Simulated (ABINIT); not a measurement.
# Quasiparticle gap of CsH (Fm-3m) in ABINIT, part 2 of 2

How does a plane-wave GW calculation on CsH (Fm-3m) run from the first input to the gap?

ABINIT 10.8.3; PBEsol and many-body steps on it, plane waves. Known limits of the many-body steps: not at the basis limit; screening head approximate.

So far. Step 2 (Ground state): The gap is direct, at (0.500, 0.000, 0.000). Step 3 (Bands along the symmetry lines): The gap is 2.143 eV, as in the run before at this level.

The database entry behind the starting cell differs from later determinations by our own check (0.1 to 0.3 % short, probably kX units), so it need not match the best structure at ambient conditions.

### 4. Empty states on the mesh, 4×4×4 mesh, 78 bands

Level of this step: DFT, PBEsol with spin-orbit coupling, plane waves, norm-conserving pseudopotentials (ABINIT).

The sums over transitions need many empty states on a uniform mesh; this step solves for them.

File run.abi:

```
acell 3*1.0 Angstrom
rprim 
  -0.000000000000 3.188000000000 3.188000000000
  3.188000000000 -0.000000000000 3.188000000000
  3.188000000000 3.188000000000 -0.000000000000
ntypat 2
znucl 55 1
natom 2
typat 1 2
xred 
  0.000000000000 0.000000000000 0.000000000000
  0.500000000000 0.500000000000 0.500000000000
pp_dirpath "pseudos"
pseudos "Cs.upf, H.upf"
ecut 32
nspinor 2
ngkpt 4 4 4
nshiftk 1
shiftk 0 0 0
kptopt 1
chksymbreak 0
iscf -2
irdden 1
istwfk *1
nband 78
nbdbuf 6
tolwfr 1e-09
nstep 60
prtvol 0
indata_prefix "in"
outdata_prefix "out"
tmpdata_prefix "tmp"
```

Command:

```bash
OMP_NUM_THREADS=1 mpirun -n 4 abinit run.abi > log
```

Numbers of over 12 decimals in the logs are rounded to 6 here.

The log of the run:

```text
.Version 10.8.3 of ABINIT. v10.8.2 released Aug 2026.

 Symmetries : space group Fm -3 m (#225); Bravais cF (face-center cubic)
[... echo of the input left out ...]
== DATASET  1 ==================================================================
-   mpi_nproc: 4, omp_nthreads: 1 (-1 if OMP is not activated)

--- !DatasetInfo
iteration_state: {dtset: 1, }
dimensions: {natom: 2, nkpt: 8, mband: 78, nsppol: 1, nspinor: 2, nspden: 1, mpw: 3828, }
cutoff_energies: {ecut:  32.0, pawecutdg:  -1.0, }
electrons: {nelect:   1.00000000E+01, charge:   0.00000000E+00, occopt:   1.00000000E+00, tsmear:   1.00000000E-02, }

 Real(R)+Recip(G) space primitive vectors, cartesian coordinates (Bohr,Bohr^-1):
 R(1)=  0.0000000  6.0244469  6.0244469  G(1)= -0.0829952  0.0829952  0.0829952
 R(2)=  6.0244469  0.0000000  6.0244469  G(2)=  0.0829952 -0.0829952  0.0829952
 R(3)=  6.0244469  6.0244469  0.0000000  G(3)=  0.0829952  0.0829952 -0.0829952
 Unit cell volume ucvol=  4.3730207E+02 bohr^3
 Angles (23,13,12)=  6.00000000E+01  6.00000000E+01  6.00000000E+01 degrees

 getcut: wavevector=  0.0000  0.0000  0.0000  ngfft=  45  45  45
         ecut(hartree)=     32.000   => boxcut(ratio)=   2.02806

--- Pseudopotential description ------------------------------------------------
- Cs Generated using ONCVPSP code by D. R. Hamann
- 55.00000   9.00000  180509                  znucl, zion, pspdat
12 -116133 3 -1 2384                          pspcod,pspxc,lmax,lloc,mmax
     nproj     2     4     4     2
     spin-orbit psp
        nprojso     4     4     4
  pspatm : epsatm=   22.12317220
         --- l  ekb(1:nproj) -->
             0    0.766533    6.213386
             1    6.294918    0.798812    0.024117    0.000128
             2    3.781903    0.916274    0.004041    0.000060
             3   -9.231504   -2.458610
  spin-orbit 1   -0.607116    0.409880    0.111045   -0.002249
  spin-orbit 2    0.151129   -0.067943    0.022411   -0.001632
  spin-orbit 3    0.009571    0.004890   -0.000260   -0.000079
 pspatm: atomic psp has been read  and splines computed

- H Generated using ONCVPSP code by D. R. Hamann
-  1.00000   1.00000  180509                  znucl, zion, pspdat
12 -116133 1 -1 1180                          pspcod,pspxc,lmax,lloc,mmax
     nproj     2     2     0     0
     spin-orbit psp
        nprojso     2     0     0
  pspatm : epsatm=    0.35588979
         --- l  ekb(1:nproj) -->
             0   -1.674936   -0.523615
[...]
spin-orbit 1    0.000425   -0.000168
 pspatm: atomic psp has been read  and splines computed

--------------------------------------------------------------------------------

================================================================================
 prteigrs : about to open file out_EIG
 Non-SCF case, kpt    1 (  0.00000  0.00000  0.00000), residuals and eigenvalues=
  4.23E-10  5.85E-10  6.71E-10  8.22E-10  2.21E-10  3.61E-10  6.08E-10  8.43E-10
  2.28E-10  6.89E-10  1.78E-10  3.14E-10  5.82E-10  7.96E-10  2.49E-10  7.32E-10
  1.74E-10  3.71E-10  1.54E-10  2.65E-10  6.30E-10  7.56E-10  1.43E-10  5.30E-10
[...]
9.04E-10  2.38E-09  1.17E-06  3.89E-06  5.30E-10  7.13E-10
 -7.1859E-01 -7.1859E-01 -2.6468E-01 -2.6468E-01 -2.0154E-01 -2.0154E-01
 -2.0154E-01 -2.0154E-01  3.3609E-03  3.3609E-03  2.5681E-01  2.5681E-01
[...]
1.1689E+00  1.1689E+00  1.1961E+00  1.1961E+00  1.2104E+00  1.2104E+00
 prteigrs : prtvol=0 or 1, do not print more k-points.

--- !ResultsGS
iteration_state: {dtset: 1, }
comment   : Summary of ground state results
lattice_vectors:
- [ -0.0000000,   6.0244469,   6.0244469, ]
- [  6.0244469,  -0.0000000,   6.0244469, ]
- [  6.0244469,   6.0244469,  -0.0000000, ]
lattice_lengths: [   8.51985,    8.51985,    8.51985, ]
lattice_angles: [ 60.000,  60.000,  60.000, ] # degrees, (23, 13, 12)
lattice_volume:   4.3730207E+02
convergence: {deltae:  0.000E+00, res2:  0.000E+00, residm:  9.988E-10, diffor:  0.000E+00, }
etotal    :  -2.39742307E+01
entropy   :   0.00000000E+00
fermie    :   6.87239560E-02
cartesian_stress_tensor: null
pressure_GPa: null
xred      :
- [  0.0000E+00,   0.0000E+00,   0.0000E+00, Cs]
- [  5.0000E-01,   5.0000E-01,   5.0000E-01,  H]
cartesian_forces: null
force_length_stats: {min: null, max: null, mean: null, }

 Integrated electronic density in atomic spheres:
 ------------------------------------------------
 Atom  Sphere_radius  Integrated_density
[...]
================================================================================

 ----iterations are completed or convergence reached----

 Mean square residual over all n,k,spin=   51.622E-11; max=  99.883E-11
 reduced coordinates (array xred) for    2 atoms
       0.000000000000      0.000000000000      0.000000000000
       0.500000000000      0.500000000000      0.500000000000

 cartesian coordinates (angstrom) at end:
    1      0.000000     0.000000     0.000000
    2      3.188000     3.188000     3.188000
 length scales=  1.889726125908  1.889726125908  1.889726125908 bohr
              =  1.000000000000  1.000000000000  1.000000000000 angstroms
 prteigrs : about to open file out_EIG
 Eigenvalues (hartree) for nkpt=   8  k points:
 kpt#   1, nband= 78, wtk=  0.01563, kpt=  0.0000  0.0000  0.0000 (reduced coord)
[...]
0.88054    0.88054    0.88054    0.88054    0.88540    0.88540    1.09009    1.09009
   1.09070    1.09070    1.09070    1.09070    1.15724    1.15724    1.15724    1.15724
   1.16892    1.16892    1.19609    1.19611    1.21038    1.21038
 prteigrs : prtvol=0 or 1, do not print more k-points.

== END DATASET(S) ==============================================================
================================================================================

 -outvars: echo values of variables after computation  --------
            nband          78
             nkpt           8
          spgroup         225
 [... the other variables as echoed above ...]

 Calculation completed.
```

Elapsed: 43 s, on 4 MPI ranks of Arm Neoverse V2, shared host; peak memory 0.37 GiB.

This step gave:

```yaml
gap: 2.143 eV
k_of_the_valence_top: 0.5, 0, 0
k_of_the_conduction_bottom: 0.5, 0, 0
least_direct_gap: 2.143 eV
k_points_computed: 8
lowest_point_of_the_top_converged_band_above_the_valence_top: 25.48 eV
```

On this mesh the gap is 2.143 eV.

### 5. Screening, 4×4×4 mesh, 72 bands, screening to 98 eV

The RPA dielectric matrix is built and inverted for each q.

This step: RPA screening on PBEsol with spin-orbit coupling, plane waves, norm-conserving pseudopotentials.

run.abi: that of step 4 with these lines changed.

```diff
@@ -21,10 +21,11 @@
 chksymbreak 0
-iscf -2
-irdden 1
 istwfk *1
-nband 78
-nbdbuf 6
-tolwfr 1e-09
-nstep 60
-prtvol 0
+occopt 1
+irdwfk 1
+optdriver 3
+nband 72
+ecuteps 3.6
+inclvkb 0
+awtr 1
+symchi 1
 indata_prefix "in"
```

The log of the run:

```text
.Version 10.8.3 of ABINIT. v10.8.2 released Aug 2026.

 Symmetries : space group Fm -3 m (#225); Bravais cF (face-center cubic)
[... echo of the input left out ...]
== DATASET  1 ==================================================================
-   mpi_nproc: 4, omp_nthreads: 1 (-1 if OMP is not activated)

--- !DatasetInfo
iteration_state: {dtset: 1, }
dimensions: {natom: 2, nkpt: 8, mband: 72, nsppol: 1, nspinor: 2, nspden: 1, mpw: 3828, }
cutoff_energies: {ecut:  32.0, pawecutdg:  -1.0, }
electrons: {nelect:   1.00000000E+01, charge:   0.00000000E+00, occopt:   1.00000000E+00, tsmear:   1.00000000E-02, }

 SCREENING: Calculation of the susceptibility and dielectric matrices

 Based on a program developped by R.W. Godby, V. Olevano, G. Onida, and L. Reining.
 Incorporated in ABINIT by V. Olevano, G.-M. Rignanese, and M. Torrent.
.Using double precision arithmetic ; gwpc =  8

[... cell and pseudopotentials left out ...]
--------------------------------------------------------------------------------

 ==== K-mesh for the wavefunctions ====
 Number of points in the irreducible wedge :     8
[... list of points left out ...]
 Together with 48 symmetry operations and time-reversal symmetry
 yields    64 points in the full Brillouin Zone.

 ==== Q-mesh for the screening function ====
 Number of points in the irreducible wedge :     8
[... list of points left out ...]
 Together with 48 symmetry operations and time-reversal symmetry
 yields    64 points in the full Brillouin Zone.

 setmesh: FFT mesh size selected  =    30x   30x   30
          total number of points  =        27000

 vcoul_init : cutoff-mode = AUXILIARY_FUNCTION
 q-points for optical limit:   1
     1)      0.000010    0.000020    0.000030

- screening: taking advantage of time-reversal symmetry
- Maximum band index for partially occupied states nbvw = 10
- Remaining bands to be divided among processors   nbcw = 62
- Number of bands treated by each node ~15

 Number of electrons calculated from density =   10.0000; Expected =   10.0000
 average of density, n =  0.022867
 r_s =    2.1856
 omega_plasma =   14.5870 [eV]

 calculating chi0 at frequencies [eV] :
  1    0.000000E+00    0.000000E+00
  2    0.000000E+00    1.458696E+01

--------------------------------------------------------------------------------
  q-point number  1        q = ( 0.000000, 0.000000, 0.000000) [r.l.u.]
--------------------------------------------------------------------------------
[... chi0 elements left out ...]
 For q-point:  0.000010 0.000020 0.000030
  dielectric constant =   2.9551
  dielectric constant without local fields =   3.4001

  Average fulfillment of the sum rule on Im[epsilon] for q-point    1 :     60.82  [%]
[... wings left out ...]
  q-point number  2        q = ( 0.250000, 0.000000, 0.000000) [r.l.u.]
--------------------------------------------------------------------------------
[... chi0 elements left out ...]
  Average fulfillment of the sum rule on Im[epsilon] for q-point    2 :     89.77  [%]

 [... 6 further q-points ...]
```

It took 28 s on 4 MPI ranks; peak memory 1.1 GiB.

This step gave:

* ε∞ with local fields, on this mesh, along the program's q direction: 2.955
* the same without local fields: 3.400
* plasma frequency: 14.59 eV
* plane waves in the screening matrix: 137

Local fields lower ε∞ by 13 %.

### 6. Self-energy, 4×4×4 mesh, 72 bands, screening to 98 eV

The self-energy is evaluated for the states that the input lists, and the levels follow from it, in one-shot runs by the linearised quasiparticle equation.

This step: G0W0 on PBEsol with spin-orbit coupling, plane waves, norm-conserving pseudopotentials.

run.abi: that of step 5 with these lines changed.

```diff
@@ -24,8 +24,17 @@
 irdwfk 1
-optdriver 3
+optdriver 4
 nband 72
+gwcalctyp 0
+ecutsigx 32
+symsigma 0
+nkptgw 2
+kptgw 
+  0.5000000000 0.0000000000 0.0000000000
+  0.0000000000 0.0000000000 0.0000000000
+bdgw 
+  7 14
+  5 14
 ecuteps 3.6
-inclvkb 0
-awtr 1
-symchi 1
+irdscr 1
+ppmodel 1
 indata_prefix "in"
```

The log of the run:

```text
.Version 10.8.3 of ABINIT. v10.8.2 released Aug 2026.

 Symmetries : space group Fm -3 m (#225); Bravais cF (face-center cubic)
[... echo of the input left out ...]
== DATASET  1 ==================================================================
-   mpi_nproc: 4, omp_nthreads: 1 (-1 if OMP is not activated)

--- !DatasetInfo
iteration_state: {dtset: 1, }
dimensions: {natom: 2, nkpt: 8, mband: 72, nsppol: 1, nspinor: 2, nspden: 1, mpw: 3828, }
cutoff_energies: {ecut:  32.0, pawecutdg:  -1.0, }
electrons: {nelect:   1.00000000E+01, charge:   0.00000000E+00, occopt:   1.00000000E+00, tsmear:   1.00000000E-02, }

 SIGMA: Calculation of the GW corrections

 Based on a program developped by R.W. Godby, V. Olevano, G. Onida, and L. Reining.
 Incorporated in ABINIT by V. Olevano, G.-M. Rignanese, and M. Torrent.
.Using double precision arithmetic ; gwpc =  8

[... cell and pseudopotentials left out ...]
--------------------------------------------------------------------------------

 ==== K-mesh for the wavefunctions ====
 Number of points in the irreducible wedge :     8
[... list of points left out ...]
 Together with 48 symmetry operations and time-reversal symmetry
 yields    64 points in the full Brillouin Zone.

 ==== Q-mesh for screening function ====
 Number of points in the irreducible wedge :     8
[... list of points left out ...]
 Together with 48 symmetry operations and time-reversal symmetry
 yields    64 points in the full Brillouin Zone.

 vcoul_init : cutoff-mode = AUXILIARY_FUNCTION
 q-points for optical limit:   1
     1)      0.000010    0.000020    0.000030
 setmesh: FFT mesh size selected  =    45x   45x   45
          total number of points  =        91125

 Number of electrons calculated from density =   10.0000; Expected =   10.0000
 average of density, n =  0.022867
 r_s =    2.1856
 omega_plasma =   14.5870 [eV]

 === KS Band Gaps ===
  >>>> For spin  1
   Minimum direct gap =   2.1433 [eV], located at k-point      :   0.5000  0.0000  0.0000
   Fundamental gap    =   2.1433 [eV], Top of valence bands at :   0.5000  0.0000  0.0000
                                       Bottom of conduction at :   0.5000  0.0000  0.0000
 SIGMA fundamental parameters:
 PLASMON POLE MODEL  1
 number of plane-waves for SigmaX                 3767
 number of plane-waves for SigmaC and W            137
 number of plane-waves for wavefunctions          3767
 number of bands                                    72
 number of independent spin polarizations            1
 number of spinorial components                      2
 number of k-points in IBZ                           8
 number of q-points in IBZ                           8
 number of symmetry operations                      48
 number of k-points in BZ                           64
 number of q-points in BZ                           64
 number of frequencies for dSigma/dE                 9
 frequency step for dSigma/dE [eV]                0.25
 number of omega for Sigma on real axis              0
 max omega for Sigma on real axis  [eV]           0.00
 zcut for avoiding poles [eV]                     0.10

 EPSILON^-1 parameters (SCR file):
 dimension of the eps^-1 matrix on file            137
 dimension of the eps^-1 matrix used               137
 number of plane-waves for wavefunctions          3767
 number of bands                                    72
 number of q-points in IBZ                           8
 number of frequencies                               2
 number of real frequencies                          1
 number of imag frequencies                          1

 matrix elements of self-energy operator (all in [eV])

 Perturbative Calculation

--- !SelfEnergy_ee
iteration_state: {dtset: 1, }
kpoint     : [   0.500,    0.000,    0.000, ]
spin       : 1
KS_gap     :    2.143
QP_gap     :    4.073
Delta_QP_KS:    1.930
data: !SigmaeeData |
     Band     E0 <VxcDFT>   SigX SigC(E0)      Z dSigC/dE  Sig(E)    E-E0       E
        7  -5.587 -12.856 -17.254   2.510   0.790  -0.267 -14.347  -1.491  -7.078
        8  -5.587 -12.856 -17.254   2.510   0.790  -0.267 -14.347  -1.491  -7.078
        9   1.870 -10.175 -13.460   1.896   0.780  -0.282 -11.258  -1.083   0.787
       10   1.870 -10.175 -13.460   1.896   0.780  -0.282 -11.258  -1.083   0.787
       11   4.013  -6.527  -2.805  -2.709   0.836  -0.197  -5.681   0.847   4.860
       12   4.013  -6.527  -2.805  -2.709   0.836  -0.197  -5.681   0.847   4.860
       13   6.519  -7.940  -3.603  -2.831   0.826  -0.211  -6.696   1.244   7.763
       14   6.519  -7.940  -3.603  -2.831   0.826  -0.211  -6.696   1.244   7.763

--- !SelfEnergy_ee
iteration_state: {dtset: 1, }
kpoint     : [   0.000,    0.000,    0.000, ]
spin       : 1
KS_gap     :    6.897
QP_gap     :    9.433
Delta_QP_KS:    2.536
data: !SigmaeeData |
     Band     E0 <VxcDFT>   SigX SigC(E0)      Z dSigC/dE  Sig(E)    E-E0       E
        5  -5.484 -12.963 -17.341   2.502   0.791  -0.265 -14.447  -1.483  -6.968
        6  -5.484 -12.963 -17.335   2.504   0.790  -0.265 -14.440  -1.477  -6.961
[...]
10   0.091  -8.360 -11.965   1.972   0.774  -0.292  -9.624  -1.265  -1.173
       11   6.988  -7.922  -3.361  -3.013   0.821  -0.217  -6.651   1.271   8.259
       12   6.988  -7.922  -3.359  -3.015   0.821  -0.217  -6.651   1.271   8.260
       13   6.988  -7.922  -3.358  -3.016   0.821  -0.217  -6.650   1.272   8.260
       14   6.988  -7.922  -3.358  -3.016   0.821  -0.217  -6.651   1.272   8.260

== END DATASET(S) ==============================================================
================================================================================

 -outvars: echo values of variables after computation  --------
           etotal      0.0000000000E+00
            nband          72
             nkpt           8
          spgroup         225
 [... the other variables as echoed above ...]

 Calculation completed.
```

The job ended after 57 s (4 MPI ranks; peak memory 1.1 GiB; 3.8 min of CPU time).

Numbers from this step:

| Quantity | Value |
| --- | --- |
| G0W0 gap on the points computed | 4.073 eV |
| starting gap on the mesh | 2.143 eV |
| k of the valence top | 0.5, 0, 0 |
| k of the conduction bottom | 0.5, 0, 0 |
| Z at the valence top | 0.78 |
| Z at the conduction bottom | 0.836 |
| least direct G0W0 gap on the computed points | 4.073 eV |

The gap on the mesh goes from 2.14 eV to 4.07 eV, a correction of +1.93 eV.

Limits: finite bands, cutoff and mesh; screening head approximate. v1 is the top filled band, c1 the lowest empty one. Levels before and after the correction, in eV, zero at the valence-band top of each column:

|  | conduction bottom | valence top |
| --- | --- | --- |
| Kohn-Sham | 2.14 | 0.00 |
| G0W0 | 4.07 | 0.00 |

|  | level | energy (eV) |
| --- | --- | --- |
| Kohn-Sham | (0.5 0 0) v4-v3 | -7.457 |
| Kohn-Sham | (0.5 0 0) v2-v1 | 0.000 |
| Kohn-Sham | (0.5 0 0) c1-c2 | 2.143 |
| Kohn-Sham | (0.5 0 0) c3-c4 | 4.649 |
| G0W0 | (0.5 0 0) v4-v3 | -7.865 |
| G0W0 | (0.5 0 0) v2-v1 | 0.000 |
| G0W0 | (0.5 0 0) c1-c2 | 4.073 |
| G0W0 | (0.5 0 0) c3-c4 | 6.976 |

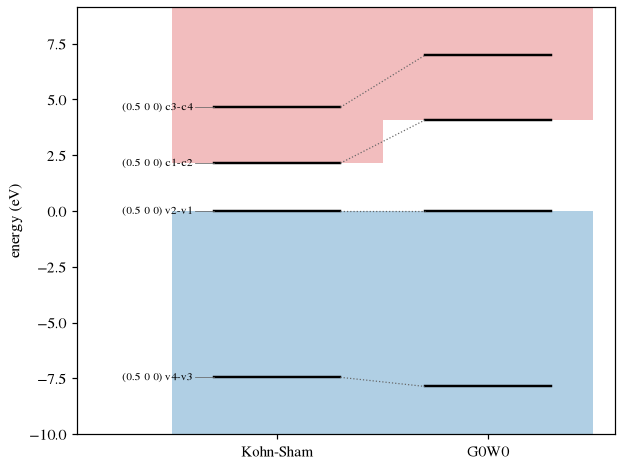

Levels before and after the correction. Shaded: valence and conduction bands.

### 7. Where the time went

Times are wall times on 4 MPI ranks of Arm Neoverse V2, shared host, good to a factor of about two.

| step | time | share | memory (GiB) |
| --- | --- | --- | --- |
| ground state | 16 s | 9 % | 0.33 |
| bands along the symmetry lines | 43 s | 23 % | 0.35 |
| empty states on the mesh | 43 s | 23 % | 0.37 |
| screening | 28 s | 15 % | 1.1 |
| self-energy | 57 s | 30 % | 1.1 |

### 8. Summary of results

```json
{
 "PBEsol gap": "2.14 eV, direct",
 "G0W0 gap on the mesh": "4.07 eV",
 "GW settings": "4×4×4 mesh, 72 bands, screening to 98 eV, Godby-Needs plasmon pole",
 "known limits": "not at the basis limit; screening head approximate"
}
```

**Reading.** G0W0 moves the gap on the mesh from 2.14 eV to 4.07 eV (+1.93 eV), with Z of 0.78 and 0.84 at the edges. Local fields lower the RPA ε∞ on this mesh from 3.40 to 2.96. Only 2 of the mesh's irreducible points were corrected, so a valley elsewhere could overtake. Bands and cutoff are finite, so the gap is not at the basis limit. The miss can reach some tenths of an eV and take either sign; the mesh is an error of its own. In the G0W0 run levels were corrected at 2 k points alone, so a gap called «on the mesh» is the least over those, and an edge elsewhere would be missed. The long-wavelength limit of the screening leaves out the non-local commutator, which shifts ε∞.

[Paths, hosts, dates, memory and timing lines, banners, echoed tables and standing remarks are left out of the program output.]

[Logs are printed without paths, hosts, clocks, repeated set-up lines and the standing remarks that a program may print on its own settings, such as how far it seeks lower states.]

[Runs of the session that timed out or met a known fault of the program may be left out.]

[Hosts, paths, dates, database ids (printed as entryN), source tags and the programs' standing remarks are cut or masked in the printed files.]

[G0W0 gaps are taken among the corrected bands and points alone; a level outside them can change the order at an edge.]

[Where the unnamed code stands beside ABINIT at settings called matched, ABINIT's density can come from a denser mesh and the files from another edition; pairs whose starting gaps differed by over 0.03 eV were left out, so agreement reads better than it is.]
